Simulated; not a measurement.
**Sc_Si (−1) in a 72-atom cell of SiO2 (P3_121)**

How does the lattice of SiO2 (P3_121) respond to Sc_Si at charge −1, and which states lie at the filling edge? The model is a cell of 72 host atoms with 1 Si taken out and 1 Sc put in.

Program: an electronic-structure code. Level of theory: plane-wave PAW DFT, r2SCAN; relaxation and single points of a defect supercell at fixed charge in a uniform background. Results are calculated unless marked as measured.

### Step 1. Starting point

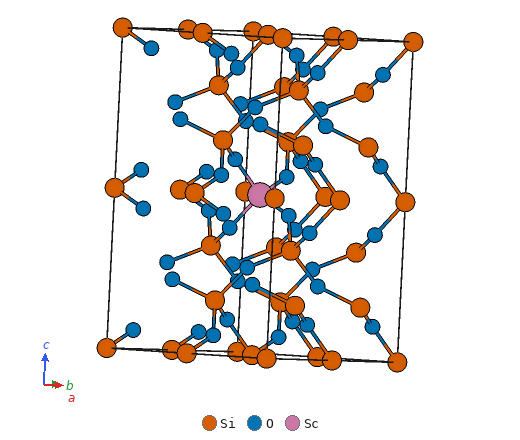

The cell as given, slightly off an axis (silicon orange, oxygen blue, scandium pink). Bonds to atoms that aren't drawn are left out. Some periodic images of atoms are drawn too.

The cell holds 72 atoms: 23 Si, 48 O and 1 Sc. Cell: a = 9.842 Å, b = 9.842 Å, c = 10.833 Å, α = 90.0°, β = 90.0°, γ = 120.0°. It derives from SiO2 (space group P3_121). Nearest the centre at fractional (0.266, 0.266, 0.500): Sc10 at 0.00 Å, O9 at 1.61 Å, O14 at 1.61 Å, O16 at 1.62 Å, O4 at 1.62 Å, Si30 at 3.06 Å, Si38 at 3.06 Å, Si12 at 3.06 Å. The cell carries charge −1.

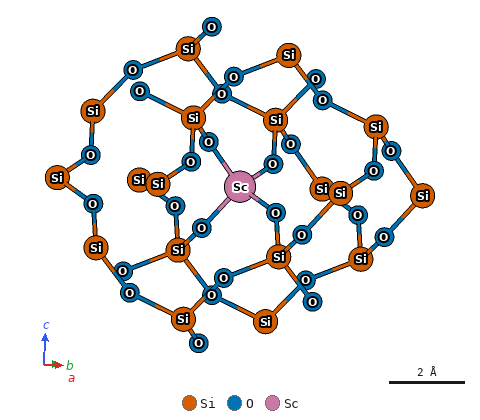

The atoms within 5 Å of the centre.

Screening for the image-charge correction: ε∞ = (2.49, 2.49, 2.52), ε0 = (4.64, 4.64, 4.86), computed on the host (DFPT, PBEsol, on the r2SCAN cell), and a cell off the functional's own equilibrium shifts the ionic part.

The cell's shortest repeat is 9.8 Å.

### Step 2. Relaxing the atoms, r2SCAN

Random displacements of about 0.05 Å break the site symmetry at the start, so that the relaxation can reach a distorted minimum if there is one. Forces are taken at one point at (¼, ¼, ¼). The cell holds 1 electron more than the neutral one, with a uniform background that keeps it neutral on the whole.

qm1.relax/input.yaml reads:

```yaml
crystal:
  lattice:
    - [9.84220413, 0.0, 0.0]
    - [-4.92110207, 8.52359881, 0.0]
    - [0.0, 0.0, 10.83306953]
  atoms:
    - { symbol: Si, position: [0.26551436, 0.26551436, 0.0] }
    - { symbol: Si, position: [0.0, 0.23448564, 0.33333333] }
    - { symbol: Si, position: [0.23448564, 0.0, 0.16666667] }
    - { symbol: O, position: [0.13451903, 0.2066065, 0.39229212] }
    - { symbol: O, position: [0.2933935, 0.42791253, 0.05895878] }
    - { symbol: O, position: [0.07208747, 0.36548097, 0.22562545] }
    - { symbol: O, position: [0.2066065, 0.13451903, 0.10770788] }
    - { symbol: O, position: [0.36548097, 0.07208747, 0.27437455] }
    - { symbol: O, position: [0.42791253, 0.2933935, 0.44104122] }
    - { symbol: Sc, position: [0.26551436, 0.26551436, 0.5] }
    - { symbol: Si, position: [0.0, 0.23448564, 0.83333333] }
    - { symbol: Si, position: [0.23448564, 0.0, 0.66666667] }
    - { symbol: O, position: [0.13451903, 0.2066065, 0.89229212] }
    - { symbol: O, position: [0.2933935, 0.42791253, 0.55895878] }
    - { symbol: O, position: [0.07208747, 0.36548097, 0.72562545] }
    - { symbol: O, position: [0.2066065, 0.13451903, 0.60770788] }
    - { symbol: O, position: [0.36548097, 0.07208747, 0.77437455] }
    - { symbol: O, position: [0.42791253, 0.2933935, 0.94104122] }
    - { symbol: Si, position: [0.26551436, 0.76551436, 0.0] }
    - { symbol: Si, position: [0.0, 0.73448564, 0.33333333] }
    - { symbol: Si, position: [0.23448564, 0.5, 0.16666667] }
    - { symbol: O, position: [0.13451903, 0.7066065, 0.39229212] }
    - { symbol: O, position: [0.2933935, 0.92791253, 0.05895878] }
    - { symbol: O, position: [0.07208747, 0.86548097, 0.22562545] }
    - { symbol: O, position: [0.2066065, 0.63451903, 0.10770788] }
    - { symbol: O, position: [0.36548097, 0.57208747, 0.27437455] }
    - { symbol: O, position: [0.42791253, 0.7933935, 0.44104122] }
    - { symbol: Si, position: [0.26551436, 0.76551436, 0.5] }
    - { symbol: Si, position: [0.0, 0.73448564, 0.83333333] }
    - { symbol: Si, position: [0.23448564, 0.5, 0.66666667] }
    - { symbol: O, position: [0.13451903, 0.7066065, 0.89229212] }
    - { symbol: O, position: [0.2933935, 0.92791253, 0.55895878] }
    - { symbol: O, position: [0.07208747, 0.86548097, 0.72562545] }
    - { symbol: O, position: [0.2066065, 0.63451903, 0.60770788] }
    - { symbol: O, position: [0.36548097, 0.57208747, 0.77437455] }
    - { symbol: O, position: [0.42791253, 0.7933935, 0.94104122] }
    - { symbol: Si, position: [0.76551436, 0.26551436, 0.0] }
    - { symbol: Si, position: [0.5, 0.23448564, 0.33333333] }
    - { symbol: Si, position: [0.73448564, 0.0, 0.16666667] }
    - { symbol: O, position: [0.63451903, 0.2066065, 0.39229212] }
    - { symbol: O, position: [0.7933935, 0.42791253, 0.05895878] }
    - { symbol: O, position: [0.57208747, 0.36548097, 0.22562545] }
    - { symbol: O, position: [0.7066065, 0.13451903, 0.10770788] }
    - { symbol: O, position: [0.86548097, 0.07208747, 0.27437455] }
    - { symbol: O, position: [0.92791253, 0.2933935, 0.44104122] }
    - { symbol: Si, position: [0.76551436, 0.26551436, 0.5] }
    - { symbol: Si, position: [0.5, 0.23448564, 0.83333333] }
    - { symbol: Si, position: [0.73448564, 0.0, 0.66666667] }
    - { symbol: O, position: [0.63451903, 0.2066065, 0.89229212] }
    - { symbol: O, position: [0.7933935, 0.42791253, 0.55895878] }
    - { symbol: O, position: [0.57208747, 0.36548097, 0.72562545] }
    - { symbol: O, position: [0.7066065, 0.13451903, 0.60770788] }
    - { symbol: O, position: [0.86548097, 0.07208747, 0.77437455] }
    - { symbol: O, position: [0.92791253, 0.2933935, 0.94104122] }
    - { symbol: Si, position: [0.76551436, 0.76551436, 0.0] }
    - { symbol: Si, position: [0.5, 0.73448564, 0.33333333] }
    - { symbol: Si, position: [0.73448564, 0.5, 0.16666667] }
    - { symbol: O, position: [0.63451903, 0.7066065, 0.39229212] }
    - { symbol: O, position: [0.7933935, 0.92791253, 0.05895878] }
    - { symbol: O, position: [0.57208747, 0.86548097, 0.22562545] }
    - { symbol: O, position: [0.7066065, 0.63451903, 0.10770788] }
    - { symbol: O, position: [0.86548097, 0.57208747, 0.27437455] }
    - { symbol: O, position: [0.92791253, 0.7933935, 0.44104122] }
    - { symbol: Si, position: [0.76551436, 0.76551436, 0.5] }
    - { symbol: Si, position: [0.5, 0.73448564, 0.83333333] }
    - { symbol: Si, position: [0.73448564, 0.5, 0.66666667] }
    - { symbol: O, position: [0.63451903, 0.7066065, 0.89229212] }
    - { symbol: O, position: [0.7933935, 0.92791253, 0.55895878] }
    - { symbol: O, position: [0.57208747, 0.86548097, 0.72562545] }
    - { symbol: O, position: [0.7066065, 0.63451903, 0.60770788] }
    - { symbol: O, position: [0.86548097, 0.57208747, 0.77437455] }
    - { symbol: O, position: [0.92791253, 0.7933935, 0.94104122] }
  host:
    repeats: [2, 2, 2]
    atoms:
      - { symbol: Si, position: [0.53102872, 0.53102872, 0.0] }
      - { symbol: Si, position: [0.0, 0.46897128, 0.66666667] }
      # ... 7 more atoms of the perfect host
total_charge: -1
basis:
  ecutwfc: 500
  xc_grid: 2
hamiltonian:
  xc: r2scan
  pseudopotentials: { kind: paw, paw: { folder: soft_1 } }
kpoints:
  mp_grid: { grid: [1, 1, 1], shift: [0.25, 0.25, 0.25] }
scf:
  occupations: { method: fixed }
  max_iter: 80
output:
  forces: true
  charged_corrections:
    epsilon: [2.49, 2.49, 2.52]
    static_epsilon: [4.64, 4.64, 4.86]
    defect_position: [0.265514, 0.265514, 0.5]
relax:
  f_tol: 0.02
  max_steps: 80
  random_displacement: { amplitude: 0.05, seed: 9164 }
checkpoint:
  write: "../qm1.relax.run"
  compress: false
  write_wavefunctions: true
  write_every: 100000
```

Command:

```bash
$ dft run input.yaml --threads 4 --pin off --max-ram 7536MiB --backend cpu --events-out ev --progress --plain --runs-dir out
```

Numbers of over 12 decimals in the logs are rounded to 6 here.

The log of the run:

```text
[... repeated set-up lines and file paths are left out, and long positions are rounded to six places ...]
Engine: dft, aarch64-unknown-linux-gnu
Pseudopotentials: kind: paw
Pseudopotential: Si, paw, valence charge 4, recommended cutoff 500 eV (meta_gga), soft_1/Si.paw
Pseudopotential: O, paw, valence charge 6, recommended cutoff 500 eV (meta_gga), soft_1/O.paw
Pseudopotential: Sc, paw, valence charge 11, recommended cutoff 500 eV (meta_gga), soft_1/Sc.paw
Functional definition: r2SCAN
  parameter k0 = 0.174
  parameter k1 = 0.065
  parameter a1 = 4.9479
  exchange = r2scan_x(k0 = k0, k1 = k1, a1 = a1)
  correlation = r2scan_c
Crystal: 72 atoms, lattice volume = 908.797 Å³
Basis set: ecut = 500 eV, 23025 PW (Γ), exchange–correlation on 144×144×160 points (8 copies of the dense FFT grid, shifted against one another)
Bands: 268, of which v1, the nominal top of the filled ones, is band 196 counted from 1 (195 counted from 0)
Symmetry: 1 space group operations
k-points: 1
Non-local potential: Si, projectors of the file, l = 0: 2, l = 1: 2, l = 2: 1
Non-local potential: O, projectors of the file, l = 0: 2, l = 1: 2, l = 2: 1
Non-local potential: Sc, projectors of the file, l = 0: 3, l = 1: 2, l = 2: 3, l = 3: 1
PAW form: soft (Blöchl's): semilocal exchange-correlation on the pseudo side does not see the compensation charge
PAW frozen core: Si, regenerated for the run's functional (the file was generated under x = pbe(κ = 0.804, μ = 0.219515), c = pbe(β = 0.066725))
PAW frozen core: O, regenerated for the run's functional (the file was generated under x = pbe(κ = 0.804, μ = 0.219515), c = pbe(β = 0.066725))
PAW frozen core: Sc, regenerated for the run's functional (the file was generated under x = pbe(κ = 0.804, μ = 0.219515), c = pbe(β = 0.066725))
PAW one-centre angular grid: Si, 302 points (default); XC on 160 Gauss nodes
PAW one-centre angular grid: O, 302 points (default); XC on 160 Gauss nodes
PAW one-centre angular grid: Sc, 590 points (default); XC on 224 Gauss nodes
Initial density: superposition of atomic densities (chi_scale 0.1, normalization cell, long waves kept (reshape's long-wave potential 0.33 eV rms))
Initial wavefunctions: pseudopotential atomic-orbital guess
Functional: x = r2scan, c = r2scan; τ floored in thin density (d = 2e-4 eV/Å³)
SCF iter   1: F=—  HF=-44245.370572 eV  |F-HF|=—  |Δ(HF+E_count)|=         —  Δρ=1.29e-1  dr2=1.63e2  dr2_τ=1.70e1  ethr=3.10e-3  ⟨swp⟩=6.0  Hψ=869  notcnv=0  defer=70
preconditioner: auto → Resta (q_TF=auto, 2.372 Å⁻¹)  ε∞=2.7  [insulator: Δε(μ)=4.353 eV  Ē_g=18.788 eV  n_scr=212 (ndim 8)  ℏωp=24.1 eV  f_vac=0.004  ε∞_Penn≈2.7]
SCF iter   2: F=—  HF=-44204.865095 eV  |F-HF|=—  |Δ(HF+E_count)|=    4.05e1  Δρ=4.42e-2  dr2=1.32e1  dr2_τ=2.66e0  ethr=3.10e-3  ⟨swp⟩=4.0  Hψ=627  notcnv=0  defer=69
SCF iter   3: F=—  HF=-44206.722282 eV  |F-HF|=—  |Δ(HF+E_count)|=    1.86e0  Δρ=2.13e-2  dr2=2.71e0  dr2_τ=1.88e-1  ethr=3.10e-3  ⟨swp⟩=3.0  Hψ=289  notcnv=0  defer=69
SCF iter   4: F=—  HF=-44206.974109 eV  |F-HF|=—  |Δ(HF+E_count)|=   2.52e-1  Δρ=6.24e-3  dr2=2.53e-1  dr2_τ=4.63e-2  ethr=6.91e-4  ⟨swp⟩=3.0  Hψ=430  notcnv=0  defer=70
SCF iter   5: F=—  HF=-44206.949793 eV  |F-HF|=—  |Δ(HF+E_count)|=   2.43e-2  Δρ=1.74e-3  dr2=2.08e-2  dr2_τ=2.86e-3  ethr=6.45e-5  ⟨swp⟩=3.0  Hψ=398  notcnv=0  defer=70
SCF iter   6: F=—  HF=-44206.955691 eV  |F-HF|=—  |Δ(HF+E_count)|=   5.90e-3  Δρ=5.06e-4  dr2=2.07e-3  dr2_τ=2.62e-4  ethr=5.30e-6  ⟨swp⟩=2.0  Hψ=473  notcnv=0  defer=70
SCF iter   7: F=—  HF=-44206.957641 eV  |F-HF|=—  |Δ(HF+E_count)|=   1.95e-3  Δρ=1.22e-4  dr2=1.11e-4  dr2_τ=1.36e-5  ethr=5.28e-7  ⟨swp⟩=2.0  Hψ=398  notcnv=0  defer=70
SCF iter   8: F=—  HF=-44206.957722 eV  |F-HF|=—  |Δ(HF+E_count)|=   8.07e-5  Δρ=6.26e-5  dr2=2.62e-5  dr2_τ=3.25e-6  ethr=2.84e-8  ⟨swp⟩=2.0  Hψ=395  notcnv=0  defer=70
SCF iter   9: F=-44206.957723 eV  HF=-44206.957722 eV  |F-HF|=5.20e-7  |Δ(HF+E_count)|=   2.80e-7  Δρ=1.41e-5  dr2=1.47e-6  dr2_τ=1.69e-7  ethr=2.55e-9  ⟨swp⟩=5.0  Hψ=840  notcnv=0
SCF 1 converged in 9 iterations: F = -44206.957723 eV  dr2 = 1.47e-6
  greatest PAW one-centre occupation: 1.000 electrons in one spin orbital (limit 2), on the Sc atom at site 9 (counted from 0), in its partial waves of l = 1
relax step   1: F+E_penalty+E_count = -44206.95772284 eV  Δ(F+E_penalty+E_count) = +0.000e0 eV  max|allowed force component| = 1.612e1 eV/Å  Δτ_max = 0.0000 Å  (9 SCF iters, dr2 threshold 1.00e-5 eV, accepted)
[... the SCF cycles and remarks between the steps are left out from here to the last step ...]
relax step   2: F+E_penalty+E_count = -44215.30263428 eV  Δ(F+E_penalty+E_count) = -8.345e0 eV  max|allowed force component| = 5.917e0 eV/Å  Δτ_max = 0.1925 Å  (6 SCF iters, dr2 threshold 1.00e-4 eV, accepted)
relax step   3: F+E_penalty+E_count = -44218.05200589 eV  Δ(F+E_penalty+E_count) = -2.749e0 eV  max|allowed force component| = 1.001e0 eV/Å  Δτ_max = 0.1703 Å  (6 SCF iters, dr2 threshold 1.00e-4 eV, accepted)
relax step   4: F+E_penalty+E_count = -44218.64512400 eV  Δ(F+E_penalty+E_count) = -5.931e-1 eV  max|allowed force component| = 3.578e-1 eV/Å  Δτ_max = 0.2000 Å  (7 SCF iters, dr2 threshold 6.27e-5 eV, accepted)
relax step   5: F+E_penalty+E_count = -44218.71362508 eV  Δ(F+E_penalty+E_count) = -6.850e-2 eV  max|allowed force component| = 1.119e-1 eV/Å  Δτ_max = 0.1133 Å  (7 SCF iters, dr2 threshold 8.00e-6 eV, accepted)
relax step   6: F+E_penalty+E_count = -44218.72371241 eV  Δ(F+E_penalty+E_count) = -1.009e-2 eV  max|allowed force component| = 2.240e-2 eV/Å  Δτ_max = 0.0332 Å  (7 SCF iters, dr2 threshold 1.22e-6 eV, accepted)
SCF iter   1: F=—  HF=-44218.721847 eV  |F-HF|=—  |Δ(HF+E_count)|=         —  Δρ=6.45e-4  dr2=2.67e-3  dr2_τ=4.00e-2  ethr=7.07e-6  ⟨swp⟩=5.0  Hψ=530  notcnv=0  defer=70
SCF iter   2: F=—  HF=-44218.723849 eV  |F-HF|=—  |Δ(HF+E_count)|=   2.00e-3  Δρ=3.93e-4  dr2=1.07e-3  dr2_τ=4.36e-5  ethr=6.81e-7  ⟨swp⟩=2.0  Hψ=471  notcnv=0  defer=70
SCF iter   3: F=—  HF=-44218.723652 eV  |F-HF|=—  |Δ(HF+E_count)|=   1.97e-4  Δρ=1.72e-4  dr2=1.72e-4  dr2_τ=3.01e-5  ethr=2.72e-7  ⟨swp⟩=2.0  Hψ=384  notcnv=0  defer=70
SCF iter   4: F=—  HF=-44218.723632 eV  |F-HF|=—  |Δ(HF+E_count)|=   1.99e-5  Δρ=6.93e-5  dr2=2.21e-5  dr2_τ=2.52e-6  ethr=4.39e-8  ⟨swp⟩=2.0  Hψ=353  notcnv=0  defer=65
SCF iter   5: F=—  HF=-44218.724397 eV  |F-HF|=—  |Δ(HF+E_count)|=   7.65e-4  Δρ=2.12e-5  dr2=3.89e-6  dr2_τ=4.55e-7  ethr=5.63e-9  ⟨swp⟩=2.0  Hψ=367  notcnv=0  defer=63
SCF iter   6: F=—  HF=-44218.724397 eV  |F-HF|=—  |Δ(HF+E_count)|=   5.02e-7  Δρ=8.24e-6  dr2=4.81e-7  dr2_τ=4.93e-8  ethr=9.92e-10  ⟨swp⟩=2.0  Hψ=353  notcnv=0  defer=63
SCF iter   7: F=-44218.724396 eV  HF=-44218.724397 eV  |F-HF|=2.82e-8  |Δ(HF+E_count)|=   1.15e-7  Δρ=3.38e-6  dr2=7.64e-8  dr2_τ=6.06e-9  ethr=2.55e-11  ⟨swp⟩=5.0  Hψ=843  notcnv=0
SCF 7 converged in 7 iterations: F = -44218.724396 eV  dr2 = 7.64e-8
relax step   7: F+E_penalty+E_count = -44218.72439650 eV  Δ(F+E_penalty+E_count) = -6.841e-4 eV  max|allowed force component| = 1.766e-2 eV/Å  Δτ_max = 0.0111 Å  (7 SCF iters, accepted)
NSCF: frozen V_eff on 1 k-points
the band table was solved once a step of the walk had ended and its energy, with any forces and stress, was formed, with the checks that follow a solve (1423 applications of the Hamiltonian). They found nothing against the state; [...]
iter 1 solved again at ethr=1.95e-11 eV; its pass at ethr=3.10e-3 eV (dr2=7.63e-8 eV) is discarded
SCF iter   1: F=—  HF=-44218.724397 eV  |F-HF|=—  |Δ(HF+E_count)|=         —  Δρ=3.38e-6  dr2=7.64e-8  dr2_τ=6.06e-9  ethr=1.95e-11  ⟨swp⟩=1.0  Hψ=747  notcnv=0
SCF iter   2: F=-44218.724397 eV  HF=-44218.724397 eV  |F-HF|=2.72e-9  |Δ(HF+E_count)|=   8.75e-9  Δρ=1.54e-6  dr2=1.77e-8  dr2_τ=6.85e-10  ethr=1.95e-11  ⟨swp⟩=4.0  Hψ=752  notcnv=0
SCF 8 converged in 2 iterations: F = -44218.724397 eV  dr2 = 1.77e-8
NSCF: frozen V_eff on 1 k-points
the band table was solved once a step of the walk had ended and its energy, with any forces and stress, was formed, with the checks that follow a solve (941 applications of the Hamiltonian). They found nothing against the state; [...]
SCF converged after 2 iterations
Free energy (F): -44218.724397 eV
Harris-Foulkes:  -44218.724397 eV  (|F-HF|=2.72e-9)
Internal energy: -44218.724397 eV  (E = F + TS)
E sigma→0 (E₀):  -44218.724397 eV
Fermi energy:    2.690340 eV
--- Per-component energies (eV) ---
  E_band       = -2077.684025
  E_kinetic    = 9577.856940
  E_local      = -24299.932417  (includes V_loc(G=0)·N_el)
  E_nonlocal   = 3112.325014
  E_hartree    = 8942.349729
  E_xc         = -4762.366948
  E_vxc        = -6303.048786  (∫ρ·V_xc dr)
  E_paw        = -20883.289681  (= ΣΔE_a)
  E_vpaw       = -2444.771423  (= ΣTr[D̂ρ^β])
  E_aug_tail   = 0.013563  (compensation charges beyond the density's cutoff)
  E_vtau       = 395.173511  (kinetic-family band-sum trace: ∫τ·v_τ [+ j·A + Jᵃ·Aᵃ] dr)
  E_ewald      = -15902.150971
  E_core_change = -3.529627  (= ΣΔE_core)
  E_smearing   = -0.000000  (= −TS)
  E_closure    = -0.000000  (closes the sum)
  E_deformation_potential = -12.026370  (in the stress; not in F)
  Σ components = -44218.724397   (vs F -44218.724397, Δ=0.00e0)
--- Forces (eV/Å), atoms counted from 1 ---
  atom   1  Si     0.00178760     0.00304800     0.00002599
  atom   2  Si     0.00164275    -0.00497790     0.00033639
  [... 1 atom left out ...]
  atom   4  O      0.00250208     0.00452918     0.00232955
  [... 4 atoms left out ...]
  atom   9  O      0.00801883    -0.00327601    -0.00466828
  atom  10  Sc    -0.00899308    -0.01759066     0.00106107
  [... 1 atom left out ...]
  atom  12  Si    -0.00525438    -0.00043824    -0.00010259
  [... 1 atom left out ...]
  atom  14  O     -0.00610332     0.00532771     0.00236753
  [... 1 atom left out ...]
  atom  16  O      0.00294736     0.00462531    -0.00566371
  [... 13 atoms left out ...]
  atom  30  Si     0.00037973    -0.00165316    -0.00129224
  [... 1 atom left out ...]
  atom  32  O      0.00056678     0.00158641    -0.00189705
  [... 5 atoms left out ...]
  atom  38  Si    -0.00130145     0.00220964     0.00397911
  [... 34 atoms left out ...]
  max |Σ_I F_I| component: 1.59e-3 eV/Å
--- Charged-cell corrections in eV (Makov–Payne, q = -1.000 e, ε = [4.640, 4.640, 4.860]) ---
  F (periodic)     = -44218.724397  (uncorrected; the corrections below are reported, never added to it)
  E_corr1          = +0.447975  (monopole, q²α_M/2ε̄L, of the cell on which ε is isotropic)
  F Makov-Payne    = -44218.276422  (F + E_corr1; no measured alignment; for a localised charge, not one spread in a band: unchecked)
  no potential alignment in this run, which stands beside a crystal: run the host's input off dft write-host-input, and read the two finished runs by dft place-levels (neither reads a slab, a wire or a sheet, whose cell leaves a vacuum)
--- Band table (eV) ---
  k-point 0: bands = ["-45.0020", "-22.9385", "-22.8864", "-22.8829", [... 260 left out ...] "14.8123", "14.8770", "14.9108", "14.9718"]
--- Relaxed structure (7 steps of the walk, 7 accepted, 0 SCFs on fresh bases) ---
  F+E_penalty+E_count = -44218.72439650 eV   max|allowed force component| = 1.766e-2 eV/Å
  atoms:
    - { symbol: Si, position: [0.271742, 0.271714, -0.000507] }
    - { symbol: Si, position: [0.001979, 0.226619, 0.323486] }
    [... 1 atom left out ...]
    - { symbol: O, position: [0.139753, 0.197271, 0.361381] }
    [... 4 atoms left out ...]
    - { symbol: O, position: [0.481675, 0.309593, 0.442219] }
    - { symbol: Sc, position: [0.284626, 0.284458, 0.499596] }
    [... 1 atom left out ...]
    - { symbol: Si, position: [0.226748, 0.001793, 0.675607] }
    [... 1 atom left out ...]
    - { symbol: O, position: [0.309844, 0.481582, 0.556868] }
    [... 1 atom left out ...]
    - { symbol: O, position: [0.197439, 0.139636, 0.637856] }
    [... 13 atoms left out ...]
    - { symbol: Si, position: [0.232688, 0.520456, 0.668906] }
    [... 1 atom left out ...]
    - { symbol: O, position: [0.287352, 0.942609, 0.557429] }
    [... 5 atoms left out ...]
    - { symbol: Si, position: [0.520570, 0.232614, 0.330062] }
    [... 34 atoms left out ...]
```

Wall time 3.4 min (4 threads of Arm Neoverse V1, shared host); peak memory 2.1 GiB.

[end of part 1 of 2]

[Logs are printed without paths, hosts, clocks, repeated set-up lines and the standing remarks that a program may print on its own settings, such as how far it seeks lower states.]

[Hosts, paths, dates, database ids (printed as entryN), source tags and the programs' standing remarks are cut or masked in the printed files.]

[A defect's name tells the site on which it was built; relaxed atoms can leave that site.]

[For some hosts the program warned that the k-mesh of the response run may be too coarse for force constants and the static dielectric constant; such warnings are not shown here.]
